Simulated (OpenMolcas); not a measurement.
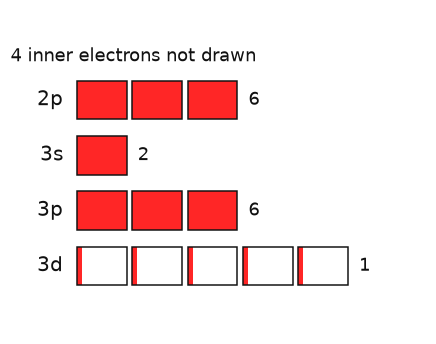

Fig. 1: The outer shells of the leading configuration of the lowest level: a box for each of the 2l + 1 orbitals, shaded by the share of the shell that is filled, with the electron count at the right.

# Multiconfigurational calculation for Ti³⁺

Ti³⁺, among 4 point charges of −1 e at 1.91 Å, tetrahedron (Td), whose field is part of the energies. Computed at this level: state-averaged SS-CASPT2, IPEA shift 0.25, imaginary shift 0.1 hartree, closed shells 3s 3p correlated, active space 1 electron in the shell 3d, basis ANO-RCC-VTZP, DKH2 scalar Hamiltonian, spin-orbit coupling by RASSI with atomic mean-field integrals (OpenMolcas).

### Key numbers

- outcome: converged
- energy of the lowest spin-free term: −854.68325 hartree
- energy of the lowest spin-orbit level: −854.68335 hartree
- CASPT2 correlation energy: −0.2686 hartree
- largest spread among components of a term: 114.1 cm⁻¹
- lowest reference weight: 0.957
- hardware: 1 thread of Intel Xeon (Sapphire Rapids), 176 GiB of memory available, shared host
- wall time: 1.4 s

### Notes

The components of ²T2, which symmetry makes degenerate, are split by 114 cm⁻¹ in CASPT2. This is an artefact; the levels of such states rest on averages and are uncertain by about as much. To bear in mind: point charges lack covalency, field too small at true ligand charges.

### Input
```
&GATEWAY
Coord
1

Ti 0.0 0.0 0.0
Basis=ANO-RCC-VTZP
Group=NoSym
NoMove
AngMom=0.0 0.0 0.0
AMFI
XField
4 Angstrom 0
1.102739 1.102739 1.102739 -1.000000
1.102739 -1.102739 -1.102739 -1.000000
-1.102739 1.102739 -1.102739 -1.000000
-1.102739 -1.102739 1.102739 -1.000000
&SEWARD
&RASSCF
FileOrb=start.orb
Symmetry=1
Spin=2
nActEl=1 0 0
Inactive=9
Ras2=5
CIRoot=5 5 1
SDav=5
CIMx=300
Iter=120 100
PrWF=0.3
OrbListing=Nothing
MaxOrb=0
>>> COPY $Project.JobIph JOB001
&RASSI
NrOfJobIphs=1 5
1 2 3 4 5
IphNames
JOB001
EJob
SpinOrbit
DIPRint=1.0
SOCoupling=1000.0
Subsets=2
Property=9
'ANGMOM' 1 'ANGMOM' 2 'ANGMOM' 3 'MLTPL  1' 1 'MLTPL  1' 2 'MLTPL  1' 3
'AMFI' 1 'AMFI' 2 'AMFI' 3
SOProperty=3
'ANGMOM' 1 'ANGMOM' 2 'ANGMOM' 3
>>> COPY JOB001 $Project.JobIph
&CASPT2
Multistate=5 1 2 3 4 5
NoMult
Frozen=5
IPEA=0.25
Imaginary=0.1
MaxIter=60
WThr=0.0 0.3 0.05
PrWF=0.5
NoMix
```

The file start.orb holds starting orbitals from an earlier step. A driver script formed the levels outside the program, from RASSI's spin-orbit matrix and the CASPT2 energies (for multi-state variants, the effective Hamiltonian), averaged over the components of each term or state. The log and the time are those of the CASPT2 step.

Run as:
```bash
OMP_NUM_THREADS=1 MOLCAS_MEM=1689 MOLCAS_PROJECT=a pymolcas a.inp > a.log  # once for each step of the input, in one work folder
```

### The program's output (extracts)
```
--- CASPT2 ---
Orbital specifications:
      -----------------------

      Symmetry species                           1
                                                 a
      Frozen orbitals                            5
      Inactive orbitals                          4
      Active orbitals                            5
      Secondary orbitals                        45
      Deleted orbitals                           0
      Number of basis functions                 59
Type of calculation                        SS-CASPT2
      Fock operator                              state-specific
      IPEA shift                                 0.25
      Real shift                                 0.00
      Imaginary shift                            0.10
      The input orbitals will be transformed to quasi-canonical
Reference energy:        -854.4146523126
      E2 (Non-variational):      -0.2685216600
      Shift correction:          -0.0000873309
      E2 (Variational):          -0.2686089908
      Total energy:            -854.6832613034
      Residual norm:              0.0000000448
      Reference weight:           0.95722
      Contributions to the CASPT2 correlation energy
      Active & Virtual Only:          0.0000000001
      One Inactive Excited:          -0.0545921197
      Two Inactive Excited:          -0.2139295404
Reference energy:        -854.4146523126
      E2 (Non-variational):      -0.2685052585
      Shift correction:          -0.0000872903
      E2 (Variational):          -0.2685925489
      Total energy:            -854.6832448615
      Residual norm:              0.0000000445
      Reference weight:           0.95723
      Contributions to the CASPT2 correlation energy
      Active & Virtual Only:          0.0000000001
      One Inactive Excited:          -0.0545749703
      Two Inactive Excited:          -0.2139302883
::    CASPT2 Root  1     Total energy:   -854.68326130
::    CASPT2 Root  2     Total energy:   -854.68324486
::    CASPT2 Root  3     Total energy:   -854.67596275
::    CASPT2 Root  4     Total energy:   -854.67544306
::    CASPT2 Root  5     Total energy:   -854.67596277
```

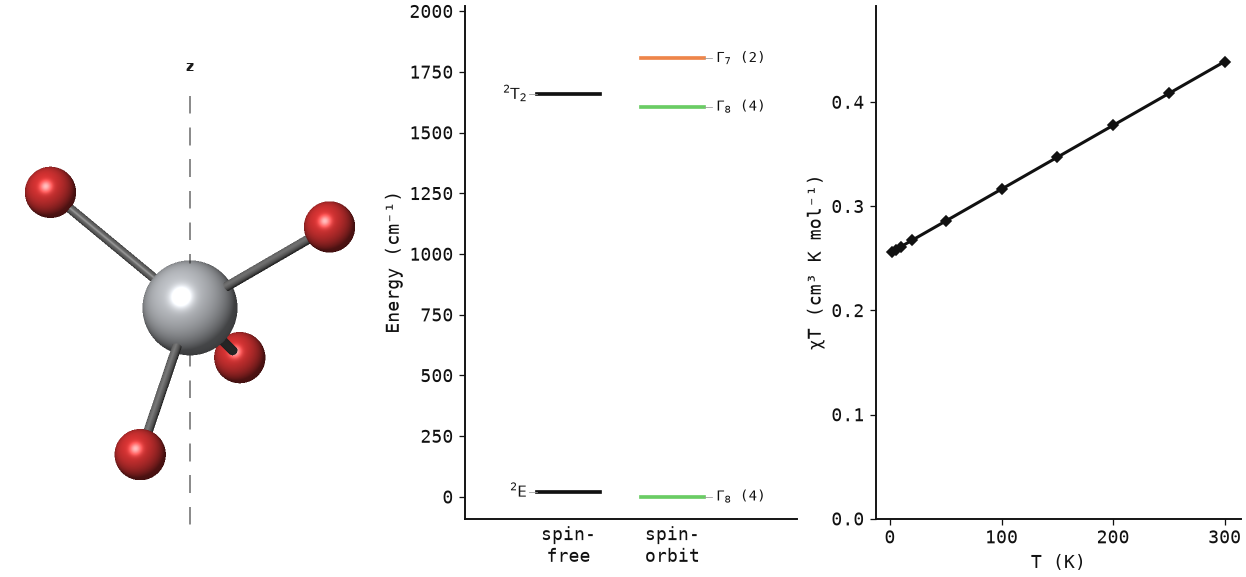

Fig. 2: Ti³⁺ (3d) among 4 point charges of −1 e at 1.91 Å, arranged as: tetrahedron (Td), with its levels and susceptibility. Labels give the representation in O, Td, D4 or D3 as the site allows (double group for half-integer spin) where it could be assigned and, in brackets, the degeneracy; spin-free states, where drawn, share the zero of the spin-orbit levels. Powder susceptibility by Van Vleck's formula. The ground level is Γ₈, 4-fold degenerate, 100 % from states of spin multiplicity 2. The next level lies at 1,610 cm⁻¹ (Γ₈). The lowest spin-free state is ²E, from the free-ion D term; of the same spin there follows at 1,640 cm⁻¹ (²T₂) above it. A ligand-field fit to the spin-free states gives |10Dq| = 1,640 cm⁻¹. χT is 0.256 cm³ K mol⁻¹ at 2 K and 0.439 at 300 K, an effective moment of 1.87 μB.
